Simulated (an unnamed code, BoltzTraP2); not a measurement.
# Band extrema and thermoelectric coefficients of Fluorine, part 2 of 4

Aim: where do the bands of Fluorine have their extrema, how heavy are electrons and holes, and what Seebeck coefficient follows?

unnamed code; DFT PBEsol, scalar-relativistic, plane waves, PAW.

So far, gap on the ground-state mesh (eV): step 2 (a first look on a coarse mesh) 2.27; step 3 (relaxing the atoms, k-mesh 10×10×4, smearing width 0.02 eV) 2.83.

## Step 4: Band mesh and path

Transport needs the bands over the whole zone. They are solved at fixed density on 14×14×6 points, with empty bands.

input.yaml reads:

```yaml
crystal:
  lattice:
    - [2.75, -1.64, 0.0]
    - [2.75, 1.64, 0.0]
    - [-1.536012, 0.0, 7.120017]
  atoms:
    - { symbol: F, position: [0.0628557908, 0.0628557908, 0.0942132704] }
    - { symbol: F, position: [0.9371442092, 0.9371442092, 0.9057867296] }
    - { symbol: F, position: [0.4997125422, 0.4997125422, 0.59610922] }
    - { symbol: F, position: [0.5002874578, 0.5002874578, 0.40389078] }
kpoints:
  mp_grid: { grid: [10, 10, 4] }
  band_path:
    path:
      - [[0.0, 0.0, 0.0], [-0.34305039, 0.34305039, 0.0]]
      - [[-0.65694961, -0.34305039, 0.0], [-0.5, -0.5, 0.0], [0.0, 0.0, 0.0], [-0.5, -0.5, 0.5], [-0.67176652, -0.32823348, 0.5]]
      - [[-0.32823348, 0.32823348, 0.5], [0.0, 0.0, 0.5], [0.0, 0.0, 0.0]]
      - [[-0.5, 0.0, 0.5], [0.0, 0.0, 0.0], [-0.5, 0.0, 0.0]]
    npoints: 8
hamiltonian:
  xc: pbesol
scf:
  occupations: { method: gaussian, width: 0.01 }
  n_extra_bands: 10
output:
  eigenvalues: true
  boltztrap: { nscf_kmesh: [14, 14, 6] }
checkpoint:
  read: start.run
  write: ck
  compress: false
  write_wavefunctions: false
  write_every: 100000
```

The run is started by

```console
$ dft run input.yaml --threads 2 --pin off --max-ram 5120MiB --backend cpu --events-out ev --progress --plain --runs-dir out
```

Numbers of over 12 decimals in the logs are rounded to 6 here.

Output:

```text
Warning: checkpoint.read: basis.xc_grid differs: saved 2, current 1 (points along each axis for each point of the dense box; where the key is left out runs that use forces, runs that use the stress, dielectric runs by a finite field, finite-displacement phonons, runs of phonons.displacement_patterns under a GGA or a meta-GGA, phonons by method: dfpt, dielectric runs by the response, runs on support functions, runs on [...]
[...]
Crystal: 4 atoms, lattice volume = 64.223 Å³
Basis set: ecut = 420 eV, 1289 PW (Γ)
Bands: 24, of which v1, the nominal top of the filled ones, is band 14 counted from 1 (13 counted from 0)
Symmetry: 4 space group operations
[...]
k-points: 117 of 400
[...]
SCF iter   1: F=—  HF=-3190.618147 eV  |F-HF|=—  |Δ(HF+E_count)|=         —  Δρ=4.27e-6  dr2=4.27e-9  ethr=2.92e-7  ⟨swp⟩=2.9  Hψ=17697  notcnv=0
eigensolver tolerance schedule: the retry pair's looser diagonalisation over-reported the residual by 19099.88 of it (diagonalisation noise at an unbounded share of the residual, at the tolerance the schedule requests for it); recorded, not acted on — ethr = c·dr2/N_el stays at c = 1.0e-1
[...]
SCF iter   2: F=-3190.618147 eV  HF=-3190.618147 eV  |F-HF|=2.18e-9  |Δ(HF+E_count)|=   2.02e-7  Δρ=2.06e-6  dr2=6.65e-10  ethr=1.53e-11  ⟨swp⟩=4.3  Hψ=9426  notcnv=0
SCF 1 converged in 2 iterations: F = -3190.618147 eV  dr2 = 6.65e-10
[...]
NSCF: frozen V_eff on 76 k-points
[...]
SCF converged after 2 iterations
Free energy (F): -3190.618147 eV
[...]
Internal energy: -3190.618147 eV  (E = F + TS)
E sigma→0 (E₀):  -3190.618147 eV
Fermi energy:    -2.045475 eV
[...]
--- Band table (eV; the first three rows and the last of 117) ---
  k-point 0: bands = [... 10 lower, -3.6668, -3.6660, -3.5557, -3.4607, -0.6303, 0.4171, 5.5576, 7.6580, ... 6 higher]
  k-point 1: bands = [... 10 lower, -3.6589, -3.6358, -3.5675, -3.4884, -0.4820, 0.2544, 5.7784, 7.0985, ... 6 higher]
  k-point 2: bands = [... 10 lower, -3.6482, -3.5834, -3.5791, -3.5432, -0.1229, -0.1190, 6.3273, 6.3692, ... 6 higher]
  k-point 116: bands = [... 10 lower, -4.0134, -3.9734, -3.6516, -3.6386, 0.0024, 0.0305, 10.1877, 10.3486, ... 6 higher]
```

Wall time 8.3 s (2 threads of Arm Neoverse V2, shared host); peak memory 0.44 GiB; 16 s of CPU time.

Numbers from this step:

```yaml
free_energy: -3190.6181 eV
```

Electronic bands along the path, in eV, zero at the Fermi level of the run; v1 is the highest filled band, c1 the lowest empty one:

```tsv
point	v4	v3	v2	v1	c1	c2
Γ	-1.62	-1.62	-1.51	-1.42	1.42	2.46
C	-1.94	-1.91	-1.70	-1.70	2.04	2.10
jump to C2	-1.94	-1.91	-1.70	-1.70	2.04	2.10
Y2	-2.05	-1.78	-1.77	-1.44	1.88	2.21
Γ	-1.62	-1.62	-1.51	-1.42	1.42	2.46
M2	-1.97	-1.93	-1.61	-1.59	2.05	2.08
D	-1.99	-1.87	-1.77	-1.61	2.06	2.08
jump to D2	-1.99	-1.87	-1.77	-1.61	2.06	2.08
A	-1.60	-1.54	-1.53	-1.50	1.92	1.93
Γ	-1.62	-1.62	-1.51	-1.42	1.42	2.46
jump to L2	-2.09	-1.83	-1.75	-1.47	1.90	2.19
Γ	-1.62	-1.62	-1.51	-1.42	1.42	2.46
V2	-1.98	-1.98	-1.65	-1.60	2.07	2.08
```

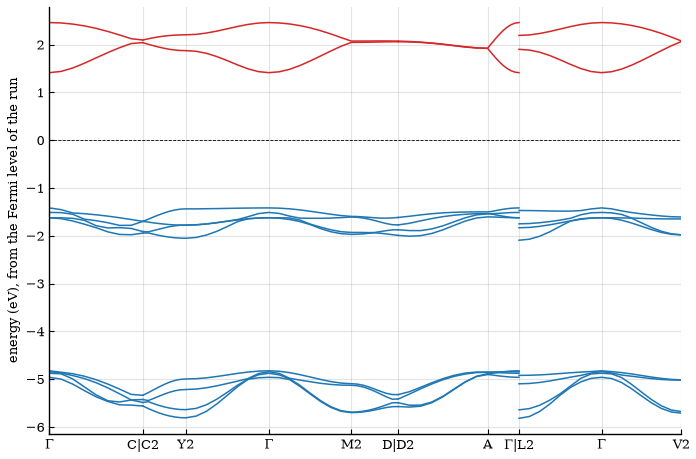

Electronic bands along the path; lines of filled and empty bands in two colours.

The path shows a direct gap of 2.83 eV (valence top at Γ, conduction bottom at Γ).

## Step 5: Search between mesh points

An extremum need not lie on a mesh point. Small steps around each candidate give slope and curvature, and a Newton step moves towards the true extremum.

input.yaml, the sections that differ from step 4:

```yaml
kpoints:
  mp_grid: { grid: [10, 10, 4] }
output:
  eigenvalues: true
  eigenstates:
    kpoints:
      - [0.0, 0.428571429, -0.5]
      - [0.032186253, 0.460757681, -0.517977626]
      - [-0.019194711, 0.447766139, -0.5]
      - [0.0, 0.428571429, -0.416666667]
      - [0.009186407, 0.464903256, -0.512712101]
      - [0.036331828, 0.437757836, -0.512712101]
      - [0.022759118, 0.451330546, -0.453786536]
      - [0.022759118, 0.451330546, -0.571637666]
      - [-0.01357271, 0.442144139, -0.441074435]
      - [-0.01357271, 0.442144139, -0.558925565]
      - [-0.032186253, 0.396385176, -0.482022374]
      - [0.019194711, 0.409376718, -0.5]
      - [0.0, 0.428571429, -0.583333333]
      - [-0.009186407, 0.392239601, -0.487287899]
      - [-0.036331828, 0.419385021, -0.487287899]
      - [-0.022759118, 0.405812311, -0.546213464]
      - [-0.022759118, 0.405812311, -0.428362334]
      - [0.01357271, 0.414998718, -0.558925565]
      - [0.01357271, 0.414998718, -0.441074435]
# crystal, hamiltonian, scf, checkpoint: as in step 4
```

Output:

```text
[...]
Crystal: 4 atoms, lattice volume = 64.223 Å³
Basis set: ecut = 420 eV, 1289 PW (Γ)
Bands: 24, of which v1, the nominal top of the filled ones, is band 14 counted from 1 (13 counted from 0)
Symmetry: 4 space group operations
[...]
k-points: 117 of 400
[...]
SCF iter   2: F=-3190.618147 eV  HF=-3190.618147 eV  |F-HF|=2.18e-9  |Δ(HF+E_count)|=   2.02e-7  Δρ=2.06e-6  dr2=6.65e-10  ethr=1.53e-11  ⟨swp⟩=4.3  Hψ=9426  notcnv=0
SCF 1 converged in 2 iterations: F = -3190.618147 eV  dr2 = 6.65e-10
[...]
SCF converged after 2 iterations
Free energy (F): -3190.618147 eV
[...]
Internal energy: -3190.618147 eV  (E = F + TS)
E sigma→0 (E₀):  -3190.618147 eV
Fermi energy:    -2.045475 eV
[...]
--- Band table (eV; the first three rows and the last of 117) ---
  k-point 0: bands = [... 10 lower, -3.6668, -3.6660, -3.5557, -3.4607, -0.6303, 0.4171, 5.5576, 7.6580, ... 6 higher]
  k-point 1: bands = [... 10 lower, -3.6589, -3.6358, -3.5675, -3.4884, -0.4820, 0.2544, 5.7784, 7.0985, ... 6 higher]
  k-point 2: bands = [... 10 lower, -3.6482, -3.5834, -3.5791, -3.5432, -0.1229, -0.1190, 6.3273, 6.3692, ... 6 higher]
  k-point 116: bands = [... 10 lower, -4.0134, -3.9734, -3.6516, -3.6386, 0.0024, 0.0305, 10.1877, 10.3486, ... 6 higher]
```

Run time: 2.5 s. Hardware: 2 threads; peak memory 0.38 GiB; 4.9 s of CPU time.

## Step 6: Search between mesh points

input.yaml, the sections that differ from step 5:

```yaml
output:
  eigenvalues: true
  eigenstates:
    kpoints:
      - [0.000731802, 0.422153714, -0.480088658]
      - [0.011460553, 0.432882465, -0.486081199]
      - [-0.005666435, 0.428551951, -0.480088658]
      - [0.000731802, 0.422153714, -0.45231088]
      - [0.003793937, 0.434264323, -0.484326025]
      - [0.012842411, 0.42521585, -0.484326025]
      - [0.008318174, 0.429740086, -0.464684169]
      - [0.008318174, 0.429740086, -0.50396788]
      - [-0.003792435, 0.426677951, -0.460446802]
      - [-0.003792435, 0.426677951, -0.499730513]
      - [-0.009996949, 0.411424963, -0.474096116]
      - [0.007130039, 0.415755477, -0.480088658]
      - [0.000731802, 0.422153714, -0.507866435]
      - [-0.002330334, 0.410043105, -0.475851291]
      - [-0.011378808, 0.419091578, -0.475851291]
      - [-0.006854571, 0.414567341, -0.495493146]
      - [-0.006854571, 0.414567341, -0.456209435]
      - [0.005256038, 0.417629477, -0.499730513]
      - [0.005256038, 0.417629477, -0.460446802]
# crystal, kpoints, hamiltonian, scf, checkpoint: as in step 5
```

Output:

```text
[...]
Crystal: 4 atoms, lattice volume = 64.223 Å³
Basis set: ecut = 420 eV, 1289 PW (Γ)
Bands: 24, of which v1, the nominal top of the filled ones, is band 14 counted from 1 (13 counted from 0)
Symmetry: 4 space group operations
[...]
k-points: 117 of 400
[...]
--- Band table (eV; the first three rows and the last of 117) ---
  k-point 0: bands = [... 10 lower, -3.6668, -3.6660, -3.5557, -3.4607, -0.6303, 0.4171, 5.5576, 7.6580, ... 6 higher]
  k-point 1: bands = [... 10 lower, -3.6589, -3.6358, -3.5675, -3.4884, -0.4820, 0.2544, 5.7784, 7.0985, ... 6 higher]
  k-point 2: bands = [... 10 lower, -3.6482, -3.5834, -3.5791, -3.5432, -0.1229, -0.1190, 6.3273, 6.3692, ... 6 higher]
  k-point 116: bands = [... 10 lower, -4.0134, -3.9734, -3.6516, -3.6386, 0.0024, 0.0305, 10.1877, 10.3486, ... 6 higher]
[key lines of the parts left out:]
SCF converged after 2 iterations
Free energy (F): -3190.618147 eV
Fermi energy:    -2.045475 eV
```

Wall time 2.6 s (2 threads); peak memory 0.38 GiB.

## Step 7: Effective masses

The curvature is taken from levels at small steps around each extremum, in 13 directions and at two step lengths.

input.yaml, the sections that differ from step 6:

```yaml
output:
  eigenvalues: true
  eigenstates:
    kpoints:
      - [0.0, 0.0, 0.0]
      - [0.003501409, 0.003501409, -0.001955711]
      - [-0.002088113, 0.002088113, 0.0]
      - [0.0, 0.0, 0.009065487]
      - [0.000999351, 0.003952389, -0.001382897]
      - [0.003952389, 0.000999351, -0.001382897]
      - [0.00247587, 0.00247587, 0.005027371]
      - [0.00247587, 0.00247587, -0.007793164]
      [... 151 more points cut here ...]
# crystal, kpoints, hamiltonian, scf, checkpoint: as in step 6
```

Output:

```text
[...]
Crystal: 4 atoms, lattice volume = 64.223 Å³
Basis set: ecut = 420 eV, 1289 PW (Γ)
Bands: 24, of which v1, the nominal top of the filled ones, is band 14 counted from 1 (13 counted from 0)
Symmetry: 4 space group operations
[...]
k-points: 117 of 400
[...]
SCF iter   2: F=-3190.618147 eV  HF=-3190.618147 eV  |F-HF|=2.18e-9  |Δ(HF+E_count)|=   2.02e-7  Δρ=2.06e-6  dr2=6.65e-10  ethr=1.53e-11  ⟨swp⟩=4.3  Hψ=9426  notcnv=0
SCF 1 converged in 2 iterations: F = -3190.618147 eV  dr2 = 6.65e-10
[...]
SCF converged after 2 iterations
Free energy (F): -3190.618147 eV
[...]
Internal energy: -3190.618147 eV  (E = F + TS)
E sigma→0 (E₀):  -3190.618147 eV
Fermi energy:    -2.045475 eV
[...]
--- Band table (eV; the first three rows and the last of 117) ---
  k-point 0: bands = [... 10 lower, -3.6668, -3.6660, -3.5557, -3.4607, -0.6303, 0.4171, 5.5576, 7.6580, ... 6 higher]
  k-point 1: bands = [... 10 lower, -3.6589, -3.6358, -3.5675, -3.4884, -0.4820, 0.2544, 5.7784, 7.0985, ... 6 higher]
  k-point 2: bands = [... 10 lower, -3.6482, -3.5834, -3.5791, -3.5432, -0.1229, -0.1190, 6.3273, 6.3692, ... 6 higher]
  k-point 116: bands = [... 10 lower, -4.0134, -3.9734, -3.6516, -3.6386, 0.0024, 0.0305, 10.1877, 10.3486, ... 6 higher]
```

It took 5 s on 2 threads; peak memory 0.38 GiB; 9.8 s of CPU time.

Numbers from this step:

* gap: 2.830 eV
* least direct gap at the extrema: 2.830 eV

Principal masses from central differences at 0.008 and 0.03 1/Å; none where several bands meet, where no mass tensor could be fitted or where the gap at the point is too small for a parabola; further search points (duplicates, points on the flank of a listed extremum, points without a mass tensor) are left out. Band extrema:

```tsv
band	point	k1	k2	k3	valleys in the zone	degeneracy	E - E_VBM (eV)	direct gap there (eV)	m1 (m_e)	m2 (m_e)	m3 (m_e)	DOS mass of one valley (m_e)	conductivity mass (m_e)	non-parabolicity (1/eV)
conduction	Γ	0	0	0	1	1	2.83	2.83	1.17	3.67	4.36	2.66	2.22	-
valence	Γ	0	0	0	1	1	0	2.83	-	-	-	-	-	-
```

Cartesian directions of the cell. Directional masses, by row:

```tsv
band	point	branch from the edge	offset from the edge (eV)	m along 100 (m_e)	m along 010 (m_e)	m along 001 (m_e)	m along 110 (m_e)	m along 101 (m_e)	m along 011 (m_e)	m along 111 (m_e)
conduction	Γ	1	0	4.21	3.58	1.17	4	1.74	1.79	2.13
valence	Γ	1	0	-	3.81	6.83	6.99	-	4.84	11.4
valence	Γ	2	0.0951	3.76	-	14.5	7.1	4.27	26.3	6.39
```

Band alignment, in eV, zero at the valence-band maximum:

```tsv
	energy (eV)
conduction Γ	2.83
valence Γ	0.00
valence Γ	-0.10
valence general	-0.05
```

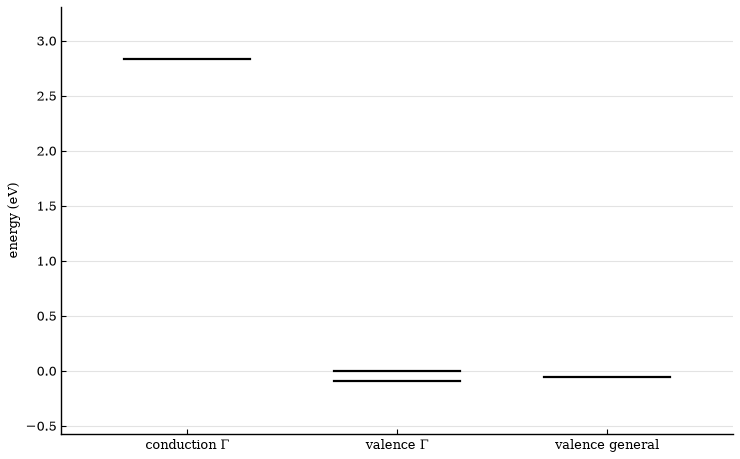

Band alignment.

The refined gap is 2.830 eV, within a few meV of the value on the ground-state mesh.

(Part 2 of 4 ends here.)

[Launcher and loader lines and one remark on files are left out of these logs.]

[Logs are printed without paths, hosts, clocks, repeated set-up lines and the standing remarks that a program may print on its own settings, such as how far it seeks lower states.]

[Hosts, paths, dates, database ids (printed as entryN), source tags and the programs' standing remarks are cut or masked in the printed files.]
